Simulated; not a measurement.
# C₄H₁₁Ga: single points with varied inputs

How do the results and run time of C₄H₁₁Ga respond when the settings are drawn wide?

Program: an electronic-structure code, Gaussian basis. Level of theory: the settings change from run to run. These are calculated values, not measurements.

## Step 1: The molecule

The structure was relaxed beforehand with PBE0-D4 in a triple-zeta def2 set.

SMILES `C[CH2][GaH][CH2]C`, 16 atoms, charge 0, spin multiplicity 1.

Atoms are counted from 1 here; the program's logs count them from 0.

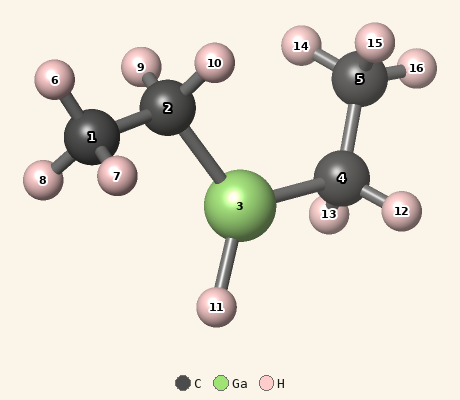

The structure; carbon dark grey, gallium green, hydrogen pink; atoms are numbered from 1 in the order of the file.

## Step 2: PBEsol/6-31G*

Options: a grid of angular degree 47, relativity set to none.

The input, in.yaml:

```yaml
crystal:
  periodic: [false, false, false]
  atoms:
    - {symbol: C, position_ang: [-0.629046, 0.279147, 2.704029]}
    - {symbol: C, position_ang: [0.108329, 0.089817, 1.383979]}
    - {symbol: Ga, position_ang: [-1.009928, 0.129885, -0.249989]}
    - {symbol: C, position_ang: [-0.202730, -0.120257, -2.040368]}
    - {symbol: C, position_ang: [1.305112, -0.342308, -2.063876]}
    - {symbol: H, position_ang: [0.048730, 0.248588, 3.563264]}
    - {symbol: H, position_ang: [-1.383622, -0.496740, 2.858910]}
    - {symbol: H, position_ang: [-1.153480, 1.237844, 2.738770]}
    - {symbol: H, position_ang: [0.885207, 0.855008, 1.260476]}
    - {symbol: H, position_ang: [0.655662, -0.861159, 1.377830]}
    - {symbol: H, position_ang: [-2.569720, 0.365687, -0.127374]}
    - {symbol: H, position_ang: [-0.725940, -0.958360, -2.516933]}
    - {symbol: H, position_ang: [-0.475709, 0.754220, -2.643764]}
    - {symbol: H, position_ang: [1.844999, 0.500755, -1.624191]}
    - {symbol: H, position_ang: [1.592182, -1.230973, -1.495157]}
    - {symbol: H, position_ang: [1.686954, -0.473852, -3.081306]}
basis:
  gaussian: {orbitals: "6-31G*", final_grid: {core_spheres: 20, valence_spheres: 16, degree: 47}}
hamiltonian: {xc: {name: PBEsol}, pseudopotentials: {relativity: none}}
output: {forces: true}
```

Run with:

```console
$ dft run in.yaml --threads 4 --pin off --events-out ev --progress --plain --max-ram 11315MiB
```

The program printed (excerpt; [...] marks lines left out):

```text
Functional definition: PBEsol
  name "PBEsol"
  cite "Perdew et al., Phys. Rev. Lett. 100, 136406 (2008) doi:10.1103/PhysRevLett.100.136406"
  cite "Perdew, Burke & Ernzerhof, Phys. Rev. Lett. 77, 3865 (1996) doi:10.1103/PhysRevLett.77.3865"
  parent pbesol
[...]
1552 factors; their error is unknown
[...]
mean field -56624.72358362 eV, -2080.9202100817 hartree, gradient 8.4e-6 eV, S^2 0.000000; 0 other end points of the search recorded, 0 dependent functions left out
[...]
reference -56624.72362799 eV, -2080.9202117124 hartree; 33, 33 occupied and 84, 84 virtual orbitals, 1552 factors
Total energy: -56624.72362799 eV, -2080.9202117124 hartree
Atom 0 at    -0.629046     0.279147     2.704029 Å, force     0.109463    -0.036432    -0.309824 eV/Å
Atom 1 at     0.108329     0.089817     1.383979 Å, force    -0.435250     0.054443    -0.069982 eV/Å
Atom 2 at    -1.009928     0.129885    -0.249989 Å, force     0.223165    -0.032858    -0.009696 eV/Å
Atom 3 at    -0.202730    -0.120257    -2.040368 Å, force     0.146733     0.008025     0.402170 eV/Å
Atom 4 at     1.305112    -0.342308    -2.063876 Å, force    -0.317312     0.050752     0.050115 eV/Å
Atom 5 at     0.048730     0.248588     3.563264 Å, force     0.281701    -0.012420     0.360160 eV/Å
Atom 6 at    -1.383622    -0.496740     2.858910 Å, force    -0.302141    -0.313440     0.065481 eV/Å
Atom 7 at    -1.153480     1.237844     2.738770 Å, force    -0.209205     0.387593     0.016707 eV/Å
Atom 8 at     0.885207     0.855008     1.260476 Å, force     0.298440     0.303615    -0.082832 eV/Å
Atom 9 at     0.655662    -0.861159     1.377830 Å, force     0.207847    -0.380430    -0.036473 eV/Å
Atom 10 at    -2.569720     0.365687    -0.127374 Å, force    -0.131944     0.019817     0.009467 eV/Å
Atom 11 at    -0.725940    -0.958360    -2.516933 Å, force    -0.234597    -0.334550    -0.162286 eV/Å
Atom 12 at    -0.475709     0.754220    -2.643764 Å, force    -0.133024     0.359993    -0.213062 eV/Å
Atom 13 at     1.844999     0.500755    -1.624191 Å, force     0.220166     0.343411     0.177478 eV/Å
Atom 14 at     1.592182    -1.230973    -1.495157 Å, force     0.116587    -0.362336     0.229825 eV/Å
Atom 15 at     1.686954    -0.473852    -3.081306 Å, force     0.159370    -0.055183    -0.427249 eV/Å
Dipole moment:     0.162212    -0.025239    -0.027168 e Å
```

Wall time 2.8 s (4 threads of Arm Neoverse V1, shared host).

Largest force 0.459 eV/Å, dipole 0.80 D.

## Step 3: r2SCAN0/def2-TZVP

Options: charge +1, multiplicity 2, atoms shaken by 0.08 Å, D4 dispersion, high accuracy.

The input, in.yaml:

```yaml
crystal:
  periodic: [false, false, false]
  atoms:
    - {symbol: C, position_ang: [-0.739387, 0.268700, 2.739927]}
    - {symbol: C, position_ang: [0.057337, 0.038899, 1.357942]}
    - {symbol: Ga, position_ang: [-1.044985, 0.130897, -0.229346]}
    - {symbol: C, position_ang: [-0.181044, -0.054038, -2.046533]}
    - {symbol: C, position_ang: [1.377270, -0.308537, -2.038809]}
    - {symbol: H, position_ang: [0.020203, 0.326090, 3.328892]}
    - {symbol: H, position_ang: [-1.403376, -0.555776, 2.893229]}
    - {symbol: H, position_ang: [-1.152163, 1.179300, 2.863991]}
    - {symbol: H, position_ang: [0.966714, 0.818343, 1.329573]}
    - {symbol: H, position_ang: [0.793855, -0.936394, 1.371869]}
    - {symbol: H, position_ang: [-2.745941, 0.396530, -0.051185]}
    - {symbol: H, position_ang: [-0.691780, -0.967297, -2.628998]}
    - {symbol: H, position_ang: [-0.390267, 0.858862, -2.737507]}
    - {symbol: H, position_ang: [1.805818, 0.699204, -1.600357]}
    - {symbol: H, position_ang: [1.521441, -1.037639, -1.320494]}
    - {symbol: H, position_ang: [1.761326, -0.489908, -3.002385]}
basis:
  gaussian: {orbitals: def2-TZVP}
total_charge: 1
magnetization: {spin_polarized: true, initial_magnetization: 1}
hamiltonian: {xc: {name: r2SCAN0}, dispersion: d4}
accuracy: high
```

Same command.

The program printed (excerpt; [...] marks lines left out):

```text
Functional definition: r2SCAN0
  name "r2SCAN0"
  cite "Bursch, Neugebauer, Ehlert & Grimme, J. Chem. Phys. 156, 134105 (2022) doi:10.1063/5.0086040"
  cite "Furness, Kaplan, Ning, Perdew & Sun, J. Phys. Chem. Lett. 11, 8208 (2020) doi:10.1021/acs.jpclett.0c02405"
  cite "Furness, Kaplan, Ning, Perdew & Sun, J. Phys. Chem. Lett. 11, 9248 (2020) doi:10.1021/acs.jpclett.0c03077"
  parent r2scan
[...]
4517 factors; integrals over basis functions are off by at most 2.9e-8 eV
[...]
mean field -56691.81276152 eV, -2083.3856918950 hartree, gradient 2.8e-8 eV, S^2 0.768732; 2 other end points of the search recorded, 0 dependent functions left out
reference -56691.81276459 eV, -2083.3856920080 hartree; 33, 32 occupied and 205, 206 virtual orbitals, 4517 factors
Total energy: -56691.89388560 eV, -2083.3886731499 hartree
```

It took 54 s on 4 threads of Arm Neoverse V1, shared host; peak memory 2.3 GiB.

⟨S²⟩ 0.769.

## Step 4: B97M-V/cc-pVTZ-DK

Options: atoms shaken by 0.08 Å, a point charge of -1.00 e beside it, the search for lower states set to full.

The input, in.yaml:

```yaml
crystal:
  periodic: [false, false, false]
  atoms:
    - {symbol: C, position_ang: [-0.605307, 0.334397, 2.699814]}
    - {symbol: C, position_ang: [0.263943, 0.191498, 1.461466]}
    - {symbol: Ga, position_ang: [-0.978656, -0.046359, -0.130822]}
    - {symbol: C, position_ang: [-0.207130, -0.110745, -2.005157]}
    - {symbol: C, position_ang: [1.247530, -0.337409, -2.080277]}
    - {symbol: H, position_ang: [0.152033, 0.323785, 3.534952]}
    - {symbol: H, position_ang: [-1.383735, -0.465877, 2.853516]}
    - {symbol: H, position_ang: [-1.228390, 1.158195, 2.593342]}
    - {symbol: H, position_ang: [0.930534, 0.718988, 1.281305]}
    - {symbol: H, position_ang: [0.616828, -0.941270, 1.492143]}
    - {symbol: H, position_ang: [-2.696629, 0.458477, -0.142576]}
    - {symbol: H, position_ang: [-0.791212, -0.895105, -2.581109]}
    - {symbol: H, position_ang: [-0.332905, 0.694040, -2.622841]}
    - {symbol: H, position_ang: [1.944408, 0.437508, -1.633137]}
    - {symbol: H, position_ang: [1.656281, -1.150757, -1.571266]}
    - {symbol: H, position_ang: [1.696384, -0.430941, -3.030330]}
basis:
  gaussian: {orbitals: cc-pVTZ-DK, point_charges: [{charge: -1.00, position_ang: [5.091, 0.961, 0.580]}]}
hamiltonian: {xc: {name: B97M-V}}
scf: {lower_state_search: full}
```

Launched as before.

The program printed (excerpt; [...] marks lines left out):

```text
Functional definition: B97M-V
  name "B97M-V"
  cite "Mardirossian & Head-Gordon, J. Chem. Phys. 142, 074111 (2015) doi:10.1063/1.4907719"
  cite "Becke, J. Chem. Phys. 107, 8554 (1997) doi:10.1063/1.475007"
  cite "Vydrov & Van Voorhis, J. Chem. Phys. 133, 244103 (2010) doi:10.1063/1.3521275"
  # Of w^i u^j: cxij and so on, Table III.
[...]
  gx(w, u) = cx00 + cx01*u + cx02*u^2 + (cx10 + cx11*u)*w
  gss(w, u) = css00 + css02*u^2 + css10*w + (css32*w^3 + css42*w^4)*u^2
  gos(w, u) = cos00 + cos01*u + cos03*u^3 + cos10*w + cos32*w^3*u^2
[...]
      + integral(e_c_pw_mod_opposite_spin*gos(b97_w_opposite, b97_u_opposite)) + vv10(b, c)
1690 factors; their error is unknown
[...]
mean field -57211.12921859 eV, -2102.4702196871 hartree, gradient 4.5e-5 eV, S^2 0.000000; 0 other end points of the search recorded, 0 dependent functions left out
reference -57211.12929418 eV, -2102.4702224649 hartree; 33, 33 occupied and 284, 284 virtual orbitals, 1690 factors
Total energy: -57211.12929418 eV, -2102.4702224649 hartree
Relativity: scalar
```

Wall time 18 s (4 threads of Arm Neoverse V1, shared host); peak memory 0.69 GiB.

## Step 5: B97M-V/STO-3G

Set apart from the defaults: atoms shaken by 0.03 Å, a grid of angular degree 47.

The input, in.yaml:

```yaml
crystal:
  periodic: [false, false, false]
  atoms:
    - {symbol: C, position_ang: [-0.611580, 0.234263, 2.645488]}
    - {symbol: C, position_ang: [0.106268, 0.105599, 1.385648]}
    - {symbol: Ga, position_ang: [-0.997623, 0.163668, -0.298980]}
    - {symbol: C, position_ang: [-0.141471, -0.133748, -2.076630]}
    - {symbol: C, position_ang: [1.327878, -0.368461, -2.095196]}
    - {symbol: H, position_ang: [0.006288, 0.226525, 3.557616]}
    - {symbol: H, position_ang: [-1.393592, -0.469297, 2.835117]}
    - {symbol: H, position_ang: [-1.116987, 1.224284, 2.719742]}
    - {symbol: H, position_ang: [0.925539, 0.884096, 1.217289]}
    - {symbol: H, position_ang: [0.659257, -0.834762, 1.417580]}
    - {symbol: H, position_ang: [-2.535724, 0.385260, -0.088391]}
    - {symbol: H, position_ang: [-0.697475, -0.987598, -2.493020]}
    - {symbol: H, position_ang: [-0.500084, 0.742301, -2.636257]}
    - {symbol: H, position_ang: [1.839749, 0.522333, -1.597949]}
    - {symbol: H, position_ang: [1.548682, -1.228344, -1.501766]}
    - {symbol: H, position_ang: [1.699402, -0.384728, -3.041115]}
basis:
  gaussian: {orbitals: STO-3G, final_grid: {core_spheres: 20, valence_spheres: 16, degree: 47}}
hamiltonian: {xc: {name: B97M-V}}
output: {forces: true}
```

Same command.

The program printed (excerpt; [...] marks lines left out):

```text
Functional definition: B97M-V
  name "B97M-V"
  cite "Mardirossian & Head-Gordon, J. Chem. Phys. 142, 074111 (2015) doi:10.1063/1.4907719"
  cite "Becke, J. Chem. Phys. 107, 8554 (1997) doi:10.1063/1.475007"
  cite "Vydrov & Van Voorhis, J. Chem. Phys. 133, 244103 (2010) doi:10.1063/1.3521275"
  # Of w^i u^j: cxij and so on, Table III.
[...]
  gx(w, u) = cx00 + cx01*u + cx02*u^2 + (cx10 + cx11*u)*w
  gss(w, u) = css00 + css02*u^2 + css10*w + (css32*w^3 + css42*w^4)*u^2
  gos(w, u) = cos00 + cos01*u + cos03*u^3 + cos10*w + cos32*w^3*u^2
[...]
      + integral(e_c_pw_mod_opposite_spin*gos(b97_w_opposite, b97_u_opposite)) + vv10(b, c)
618 factors; integrals over basis functions are off by at most 7.4e-5 eV
[...]
mean field -56033.69688915 eV, -2059.2003796725 hartree, gradient 2.3e-6 eV, S^2 0.000000; 5 other end points of the search recorded, 0 dependent functions left out
[...]
Atom 6 at    -1.393592    -0.469297     2.835117 Å, force    -0.690962    -1.122025    -0.316401 eV/Å
Atom 7 at    -1.116987     1.224284     2.719742 Å, force     0.171733    -0.516596    -0.234578 eV/Å
Atom 8 at     0.925539     0.884096     1.217289 Å, force    -1.226256    -0.869277     0.735942 eV/Å
Atom 9 at     0.659257    -0.834762     1.417580 Å, force     0.275857    -0.388077    -0.339913 eV/Å
Atom 10 at    -2.535724     0.385260    -0.088391 Å, force     2.782214    -0.387866    -0.360604 eV/Å
Atom 11 at    -0.697475    -0.987598    -2.493020 Å, force     0.319681     0.092881    -0.344384 eV/Å
Atom 12 at    -0.500084     0.742301    -2.636257 Å, force     0.527079    -0.055419    -0.401927 eV/Å
Atom 13 at     1.839749     0.522333    -1.597949 Å, force    -0.560657    -1.405446    -0.562555 eV/Å
Atom 14 at     1.548682    -1.228344    -1.501766 Å, force     0.643259    -1.046550     0.160423 eV/Å
Atom 15 at     1.699402    -0.384728    -3.041115 Å, force     1.585775    -0.781500    -3.749241 eV/Å
Dipole moment:     0.064066    -0.014356    -0.074416 e Å
```

Wall time 15 s (4 threads of Arm Neoverse V1, shared host).

Largest force 5.195 eV/Å, dipole 0.48 D.

(Part 1 of 2 ends here.)
